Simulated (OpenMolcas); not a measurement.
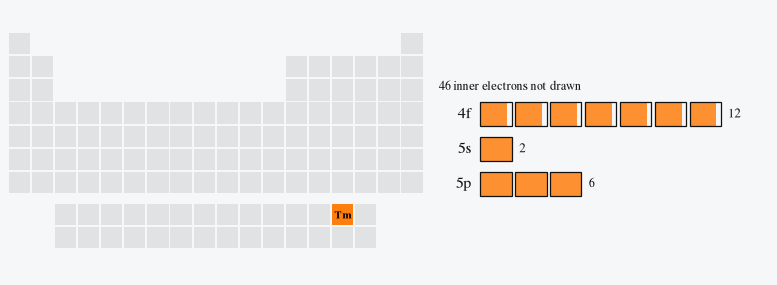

Fig. 1: Left, the place of thulium in the periodic table; right, the outer shells of the leading configuration of the lowest level: a box for each of the 2l + 1 orbitals, shaded by the share of the shell that is filled, with the electron count at the right.

**Tm³⁺: multiconfigurational calculation (part 1 of 2)**

- system: Tm³⁺, among 4 point charges of −1 e at 2.45 Å, tetrahedron (Td), whose field is part of the energies.
- method: state-averaged CASSCF, active space 12 electrons in the shell 4f, basis ANO-RCC-VDZP, DKH2 scalar Hamiltonian, spin-orbit coupling by RASSI with atomic mean-field integrals (OpenMolcas)

**Input file**
```
&GATEWAY
Coord
1

Tm 0.0 0.0 0.0
Basis=ANO-RCC-VDZP
Group=NoSym
NoMove
AngMom=0.0 0.0 0.0
AMFI
XField
4 Angstrom 0
1.414508 1.414508 1.414508 -1.000000
1.414508 -1.414508 -1.414508 -1.000000
-1.414508 1.414508 -1.414508 -1.000000
-1.414508 -1.414508 1.414508 -1.000000
&SEWARD
&RASSCF
FileOrb=start.orb
Symmetry=1
Spin=3
nActEl=12 0 0
Inactive=27
Ras2=7
CIRoot=21 21 1
SDav=21
CIMx=300
Iter=120 100
PrWF=0.3
OrbListing=Nothing
MaxOrb=0
>>> COPY $Project.JobIph JOB001
&RASSCF
FileOrb=start.orb
Symmetry=1
Spin=1
nActEl=12 0 0
Inactive=27
Ras2=7
CIRoot=28 28 1
SDav=28
CIMx=300
Iter=120 100
PrWF=0.3
OrbListing=Nothing
MaxOrb=0
CIOnly
>>> COPY $Project.JobIph JOB002
&RASSI
NrOfJobIphs=2 21 27
1 2 3 4 5 6 7 8 9 10 11 12 13 14 15 16 17 18 19 20 21
1 2 3 4 5 6 7 8 9 10 11 12 13 14 15 16 17 18 19 20 21 22 23 24 25 26 27
IphNames
JOB001
JOB002
EJob
SpinOrbit
DIPRint=1.0
SOCoupling=1000.0
Subsets=2
Property=9
'ANGMOM' 1 'ANGMOM' 2 'ANGMOM' 3 'MLTPL  1' 1 'MLTPL  1' 2 'MLTPL  1' 3
'AMFI' 1 'AMFI' 2 'AMFI' 3
SOProperty=3
'ANGMOM' 1 'ANGMOM' 2 'ANGMOM' 3
```

The file start.orb holds starting orbitals from an earlier step. A driver script formed the levels outside the program, from RASSI's spin-orbit matrix and the active-space energies, averaged over the components of each term or state.

Launched with:
```bash
OMP_NUM_THREADS=1 MOLCAS_MEM=2252 MOLCAS_PROJECT=a pymolcas a.inp > a.log  # once for each step of the input, in one work folder
```

**Log (extracts)**
```
--- SEWARD ---
Basis set label: TM.ANO-RCC...7S6P4D2F1G.

      Electronic valence basis set:
      ------------------
      Associated Effective Charge  69.000000 au
      Associated Actual Charge     69.000000 au
      Nuclear Model: Point charge

      Shell  nPrim  nBasis  Cartesian Spherical Contaminant
         s      25       7        X
         p      22       6        X
         d      15       4                 X
         f      11       2                 X
         g       4       1                 X
                  Relativistic Douglas-Kroll-Hess integrals:
                    - DKH order of Hamiltonian: 2
                    - DKH order of Properties : 0
                  Atomic mean-field integrals
--- RASSCF ---
Wave function specifications:
      -----------------------------

      Number of closed shell electrons          54
      Number of electrons in active shells      12
      Max number of holes in RAS1 space          0
      Max nr of electrons in RAS3 space          0
      Number of inactive orbitals               27
      Number of active orbitals                  7
      Number of secondary orbitals              34
      Spin quantum number                      1.0
      State symmetry                             1
Orbital specifications:
      -----------------------

      Symmetry species                           1
                                                 a
      Frozen orbitals                            0
      Inactive orbitals                         27
      Active orbitals                            7
      RAS1 orbitals                              0
      RAS2 orbitals                              7
      RAS3 orbitals                              0
      Secondary orbitals                        34
      Deleted orbitals                           0
      Number of basis functions                 68
      Number of CSFs                            21
      Number of root(s) required                21
      Iter CI   SX   CI       RASSCF       Energy    max ROT     max BLB   max BLB  Level Ln srch  Step   QN
          iter iter root      energy       change     param      element    value   shift minimum  type update
 Nr of preliminary CI iterations:   1
      Total energies have been shifted. Add               -13000.00 au
        1   1    7    0  -555.76206650    0.00E+00  -6.47E-02   29  54 1  4.30E-01*  0.02   0.00    SX    NO
        2   1    7    0  -555.78900271   -2.69E-02*  7.30E-02   31  56 1 -4.37E-01*  0.00   0.00    SX    NO
        3   1    7    0  -555.75469414    3.43E-02*  7.53E-02   29  54 1  5.05E-01*  0.02   0.00    SX    NO
        4   1    8    0  -555.75827327   -3.58E-03*  7.88E-02   31  56 1 -4.76E-01*  0.00   0.00    SX    NO
        5   1    7    0  -555.72433865    3.39E-02*  2.45E-02   33  58 1  5.49E-01*  0.04   0.48    LS   YES
        6   1    7    0  -555.89717902   -1.73E-01*  2.97E-02   33  58 1  2.16E-01*  0.00   1.66    SX   YES
        7   1    7    0  -555.90895044   -1.18E-02*  2.50E-02   31  56 1 -1.68E-01*  0.00   0.55    SX   YES
        8   1    7    0  -555.91280329   -3.85E-03*  2.26E-02   33  58 1  1.55E-01*  0.00   0.53    SX   YES
        9   1    7    0  -555.91580761   -3.00E-03*  2.10E-02   31  56 1 -1.38E-01*  0.00   0.52    SX   YES
       10   1    7    0  -555.91693714   -1.13E-03*  2.00E-02   31  56 1  1.34E-01*  0.00   0.51    SX   YES
       11   1    7    0  -555.91828812   -1.35E-03*  1.93E-02   31  56 1 -1.25E-01*  0.00   0.51    SX   YES
       12   1    7    0  -555.91868197   -3.94E-04*  1.88E-02   31  56 1  1.25E-01*  0.00   0.51    SX   YES
       13   1    7    0  -555.91945562   -7.74E-04*  1.84E-02   31  56 1 -1.19E-01*  0.00   0.51    SX   YES
       14   1    7    0  -555.91955881   -1.03E-04*  1.81E-02   31  56 1  1.19E-01*  0.00   0.50    SX   YES
       15   1    7    0  -555.92007374   -5.15E-04*  1.79E-02   31  56 1 -1.15E-01*  0.00   0.51    SX   YES
       16   1    7    0  -555.92003890    3.48E-05*  1.28E-02   31  56 1  1.17E-01*  0.00   0.50    SX   YES
       17   1    7    0  -555.92778516   -7.75E-03*  3.86E-03   31  56 1 -4.98E-02*  0.00   0.70    QN   YES
       18   1    5    0  -555.92956000   -1.77E-03*  4.37E-05   26  41 1  1.72E-04*  0.00   1.00    QN   YES
       19   1    4    0  -555.92956004   -4.43E-08*  1.14E-05   27  42 1  2.32E-05   0.00   1.18    QN   YES
       20   1    3    0  -555.92956004   -1.58E-09   3.11E-06   31  43 1  4.15E-06   0.00   1.09    QN   YES
      Convergence after 20 iterations
       21   1    3    0  -555.92956004   -3.82E-11   3.11E-06   26  41 1 -1.41E-06   0.00   1.09    QN   YES
      Natural orbitals and occupation numbers for root  1
      sym 1:   1.991240   1.440289   1.440289   1.991240   2.000000   1.568471   1.568471
      Natural orbitals and occupation numbers for root  2
      sym 1:   2.000000   1.536089   1.466224   1.997687   1.466224   1.536089   1.997687
      Natural orbitals and occupation numbers for root  3
      sym 1:   1.450458   1.450458   2.000000   1.994987   1.994987   1.554555   1.554555
::    RASSCF root number  1 Total energy: -13555.96590112
::    RASSCF root number  2 Total energy: -13555.96590112
::    RASSCF root number  3 Total energy: -13555.96590112
::    RASSCF root number  4 Total energy: -13555.96588926
::    RASSCF root number  5 Total energy: -13555.96588926
::    RASSCF root number  6 Total energy: -13555.96588926
::    RASSCF root number  7 Total energy: -13555.96559536
::    RASSCF root number  8 Total energy: -13555.96559536
::    RASSCF root number  9 Total energy: -13555.96557045
::    RASSCF root number 10 Total energy: -13555.96557045
::    RASSCF root number 11 Total energy: -13555.96557045
::    RASSCF root number 12 Total energy: -13555.92960493
::    RASSCF root number 13 Total energy: -13555.92960493
::    RASSCF root number 14 Total energy: -13555.92960493
::    RASSCF root number 15 Total energy: -13555.92955382
::    RASSCF root number 16 Total energy: -13555.92955382
::    RASSCF root number 17 Total energy: -13555.92955382
::    RASSCF root number 18 Total energy: -13555.92943509
::    RASSCF root number 19 Total energy: -13555.79685877
::    RASSCF root number 20 Total energy: -13555.79685877
::    RASSCF root number 21 Total energy: -13555.79685877
--- RASSCF ---
Wave function specifications:
      -----------------------------

      Number of closed shell electrons          54
      Number of electrons in active shells      12
      Max number of holes in RAS1 space          0
      Max nr of electrons in RAS3 space          0
      Number of inactive orbitals               27
      Number of active orbitals                  7
      Number of secondary orbitals              34
      Spin quantum number                      0.0
      State symmetry                             1
Orbital specifications:
      -----------------------

      Symmetry species                           1
                                                 a
      Frozen orbitals                            0
      Inactive orbitals                         27
      Active orbitals                            7
      RAS1 orbitals                              0
      RAS2 orbitals                              7
      RAS3 orbitals                              0
      Secondary orbitals                        34
      Deleted orbitals                           0
      Number of basis functions                 68
      Number of CSFs                            28
      Number of root(s) required                28
      Iter CI   SX   CI       RASSCF       Energy    max ROT     max BLB   max BLB  Level Ln srch  Step   QN
          iter iter root      energy       change     param      element    value   shift minimum  type update
 Nr of preliminary CI iterations:   1
        1   1    0    0-13555.84456523    0.00E+00   0.00E+00   31  56 1 -8.00E-03*  0.00   0.00    SX    NO
      Natural orbitals and occupation numbers for root  1
      sym 1:   1.970283   0.901711   1.729147   1.729147   1.729147   1.970283   1.970283
      Natural orbitals and occupation numbers for root  2
      sym 1:   1.904637   1.335449   1.759914   1.904637   1.335449   2.000000   1.759914
      Natural orbitals and occupation numbers for root  3
      sym 1:   1.926984   1.284351   1.284351   2.000000   1.926984   1.788664   1.788664
::    RASSCF root number  1 Total energy: -13555.92503363
::    RASSCF root number  2 Total energy: -13555.92479762
::    RASSCF root number  3 Total energy: -13555.92479762
::    RASSCF root number  4 Total energy: -13555.92479762
::    RASSCF root number  5 Total energy: -13555.92462912
::    RASSCF root number  6 Total energy: -13555.92462912
::    RASSCF root number  7 Total energy: -13555.92436045
::    RASSCF root number  8 Total energy: -13555.92436045
::    RASSCF root number  9 Total energy: -13555.92436045
::    RASSCF root number 10 Total energy: -13555.83837234
::    RASSCF root number 11 Total energy: -13555.83837234
::    RASSCF root number 12 Total energy: -13555.83837234
::    RASSCF root number 13 Total energy: -13555.83804726
::    RASSCF root number 14 Total energy: -13555.83804726
::    RASSCF root number 15 Total energy: -13555.81140870
::    RASSCF root number 16 Total energy: -13555.81135395
::    RASSCF root number 17 Total energy: -13555.81135395
::    RASSCF root number 18 Total energy: -13555.81135395
::    RASSCF root number 19 Total energy: -13555.81129448
::    RASSCF root number 20 Total energy: -13555.81129448
::    RASSCF root number 21 Total energy: -13555.81129448
::    RASSCF root number 22 Total energy: -13555.81103511
::    RASSCF root number 23 Total energy: -13555.81098328
::    RASSCF root number 24 Total energy: -13555.81098328
::    RASSCF root number 25 Total energy: -13555.81098328
::    RASSCF root number 26 Total energy: -13555.81096473
::    RASSCF root number 27 Total energy: -13555.81096473
::    RASSCF root number 28 Total energy: -13555.58958042
```

(Continued in part 2.) Outcome of the run: converged.

Timing: the OpenMolcas run behind this took 15 s of wall time on one thread of AMD EPYC 7R13 (Zen 3). The host was shared with other jobs, which can slow a run.
